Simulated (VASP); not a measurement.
# TiAu: convergence with the PAW data sets and precision settings, part 3 of 3

Aim: find what the PAW data sets and precision settings change for TiAu, and what they cost. The atoms are off their equilibrium sites, so that forces can be compared too. The series runs use PBEsol. The atoms of the start are displaced at random from the sites of a Pmma cell.

VASP 6.6.1, plane waves and PAW; the level of theory is named at each step.

Still holding for the runs below: The k-mesh is coarse for a metal.

So far. Step 12 (Precision settings: PREC = Accurate): Against the first of the series the energy moves by +0.90 meV an atom and the pressure by -0.09 GPa, after 16 cycles in 15 s. Step 13 (Precision settings: LREAL = Auto): Against PREC = Accurate, on which this run builds, the energy moves by -0.16 meV an atom while the pressure stays within 0.01 GPa, after 16 cycles in 25 s.

### 14. Precision settings: ADDGRID on (continued)

Level of this step: PBEsol; plane waves and PAW (Ti_sv, Au) (VASP).

OUTCAR, selected parts (step 14):

```text
  Total       -1.9700211     -3.7734998     -2.1519528      0.0437524     -0.0812373     -0.0955592
  in kB      -46.7767503    -89.5990687    -51.0965883      1.0388700     -1.9289213     -2.2689848
  external PRESSURE =     -62.4908024 kB  Pullay stress =       0.0000000 kB

 POSITION                                       TOTAL-FORCE (eV/Angst)
 -----------------------------------------------------------------------------------
      1.21118      0.02246      4.08555        -0.205524     -0.189224     -0.290259
      3.46937      0.00670      0.89911        -0.092073     -0.162619      0.445998
      1.12433      1.43047      1.63398         0.255143      0.189571     -0.157125
      3.48035      1.43989      3.38538         0.042454      0.162272      0.001386
 -----------------------------------------------------------------------------------
    total drift:                               -0.000038     -0.000047      0.000054

  FREE ENERGIE OF THE ION-ELECTRON SYSTEM (eV)
  ---------------------------------------------------
  free  energy   TOTEN  =       -26.1389623816 eV

  energy  without entropy=      -26.0841128066  energy(sigma->0) =      -26.11153759

[... 2 parts as in an earlier step ...]

[... 1 further part left out ...]
[key lines of the parts left out:]
E-fermi :   9.3032
```

Against PREC = Accurate, on which this run builds, the energy stays within 0.01 meV an atom and the pressure within 0.01 GPa, after 16 cycles in 21 s.

### 15. Precision settings: LASPH off

The input, INCAR:

```
SYSTEM = TiAu
PREC = Accurate
ENCUT = 400
EDIFF = 1E-06
NELM = 100
ISMEAR = -1
SIGMA = 0.05
LREAL = .FALSE.
ALGO = Normal
GGA = PS
NBANDS = 29
LASPH = .FALSE.
LORBIT = 11
LWAVE = .FALSE.
LCHARG = .FALSE.
KPAR = 4
ISIF = 2
```

The input, POSCAR:

```
TiAu
1.0
    4.6150713700      0.0000000000      0.0000000000
    0.0000000000      2.9551944000      0.0000000000
    0.0000000000      0.0000000000      4.9475130000
Ti Au
2 2
Direct
    0.2624400000      0.0076010000      0.8257780000
    0.7517470000      0.0022670000      0.1817300000
    0.2436210000      0.4840530000      0.3302620000
    0.7541260000      0.4872420000      0.6842590000
```

The input, KPOINTS:

```
Automatic mesh
0
Gamma
5 8 5
0 0 0
```

The projector-augmented-wave data sets are Ti_sv and Au (PBE family, release 64).

Command:

```sh
$ mpirun -np 4 vasp_std
```

Log:

```text
[... set-up lines as in an earlier step ...]
 entering main loop
       N       E                     dE             d eps       ncg     rms          rms(c)
[... 1 cycle as in an earlier step ...]
DAV:   2     0.208425824212E+02   -0.44594E+03   -0.42887E+03  6088   0.460E+02
DAV:   3    -0.268385948438E+02   -0.47681E+02   -0.46324E+02  9743   0.132E+02
DAV:   4    -0.299480268079E+02   -0.31094E+01   -0.30636E+01  7703   0.305E+01
DAV:   5    -0.301194461375E+02   -0.17142E+00   -0.17133E+00  8289   0.593E+00    0.166E+01
[...]
DAV:  14    -0.261383152930E+02    0.24870E-05   -0.10793E-05  8177   0.240E-02    0.135E-02
DAV:  15    -0.261383163234E+02   -0.10305E-05   -0.39546E-06  6465   0.160E-02    0.264E-03
DAV:  16    -0.261383162076E+02    0.11584E-06   -0.49667E-07  3989   0.708E-03
   1 F= -.26138316E+02 E0= -.26110877E+02  d E =-.548782E-01
```

Run time: 16 s. Hardware: 4 MPI ranks of Intel Xeon 6975P-C (Granite Rapids), shared host; peak memory 0.93 GiB; 56 s of CPU time.

Parts of OUTCAR (step 15):

```text
  Total       -1.9690186     -3.7716877     -2.1529649      0.0439258     -0.0811751     -0.0950135
  in kB      -46.7529464    -89.5560406    -51.1206210      1.0429877     -1.9274456     -2.2560269
  external PRESSURE =     -62.4765360 kB  Pullay stress =       0.0000000 kB

 POSITION                                       TOTAL-FORCE (eV/Angst)
 -----------------------------------------------------------------------------------
      1.21118      0.02246      4.08555        -0.205748     -0.189627     -0.289835
      3.46937      0.00670      0.89911        -0.092272     -0.162868      0.445970
      1.12433      1.43047      1.63398         0.255293      0.189888     -0.156913
      3.48035      1.43989      3.38538         0.042727      0.162607      0.000778
 -----------------------------------------------------------------------------------
    total drift:                                0.000050     -0.000190      0.000448

  FREE ENERGIE OF THE ION-ELECTRON SYSTEM (eV)
  ---------------------------------------------------
  free  energy   TOTEN  =       -26.1383162076 eV

  energy  without entropy=      -26.0834379871  energy(sigma->0) =      -26.11087710

[... 2 parts as in an earlier step ...]

[... 1 further part left out ...]
[key lines of the parts left out:]
E-fermi :   9.3035
```

Against PREC = Accurate, on which this run builds, the energy moves by +0.16 meV an atom while the pressure stays within 0.01 GPa, after 16 cycles in 16 s.

### 16. The precision settings series as a table

This step: convergence of PBEsol results with the precision; plane waves and PAW (VASP 6.6.1).

No new run; the numbers come from the runs before.

Differences are taken from the run with PREC = Normal. Results of the series, by row:

| setting | status | energy less the reference (meV/atom) | pressure (GPa) | largest force difference (meV/Å) | SCF cycles | wall time (s) |
| --- | --- | --- | --- | --- | --- | --- |
| PREC = Low | converged | -0.8908 | -6.16 | 9.401 | 15 | 8.2 |
| PREC = Medium | converged | 0.003555 | -6.248 | 3.405 | 16 | 8.6 |
| PREC = Normal | converged | 0 | -6.248 | 0 | 16 | 8.8 |
| PREC = Single | converged | -0.01388 | -6.259 | 1.727 | 16 | 14.6 |
| PREC = Accurate | converged | 0.0112 | -6.249 | 1.087 | 16 | 15.2 |
| LREAL = Auto | converged | -0.1457 | -6.253 | 1.37 | 16 | 25 |
| ADDGRID = .TRUE. | converged | 0.01085 | -6.249 | 1.073 | 16 | 21 |
| LASPH = .FALSE. | converged | 0.176 | -6.248 | 1.476 | 16 | 15.8 |

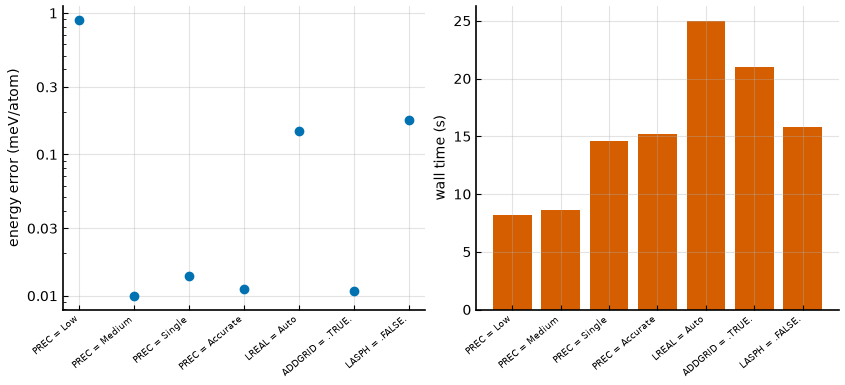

The energy error in size, against the reference run (errors under 0.01 are drawn at 0.01), and the wall time by setting.

### 17. What came out

```yaml
spread_of_the_pressure_over_the_paw_data_sets: 1.16 GPa
spread_of_the_pressure_over_the_precision_settings: 0.0998 GPa
spread_of_the_energy_over_the_precision_settings: 1.07 meV/atom
```

**Reading.** The choice of data set moves the pressure between -7.17 GPa (gw 64: Ti_sv_GW Au_sv_GW) and -6.01 GPa (materialsproject 64: Ti_pv Au); the cutoffs differ too (400 and 500 eV). Among the precision settings, PREC = Low moves the energy most against PREC = Accurate (-0.9 meV an atom), and PREC = Low the pressure (+0.09 GPa). The fastest converged run is PREC = Low, at 8.2 s against 15 s; on a shared host such times are rough. LREAL = Auto is slower here: projection in real space pays only in large cells. Data sets differ in their zero of energy, so energies are not compared.

[Lines on the potential files, build, host, timing and source positions are cut from VASP's logs without a mark.]

[Logs are printed without paths, hosts, clocks, repeated set-up lines and the standing remarks that a program may print on its own settings, such as how far it seeks lower states.]

[Hosts, paths, dates, database ids (printed as entryN), source tags and the programs' standing remarks are cut or masked in the printed files.]

[A measured line is paired with the nearest computed mode of its activity, which favours agreement.]

[In band tables of VASP the shares of atoms and orbitals are scaled to a sum of 1 inside the atoms' spheres.]
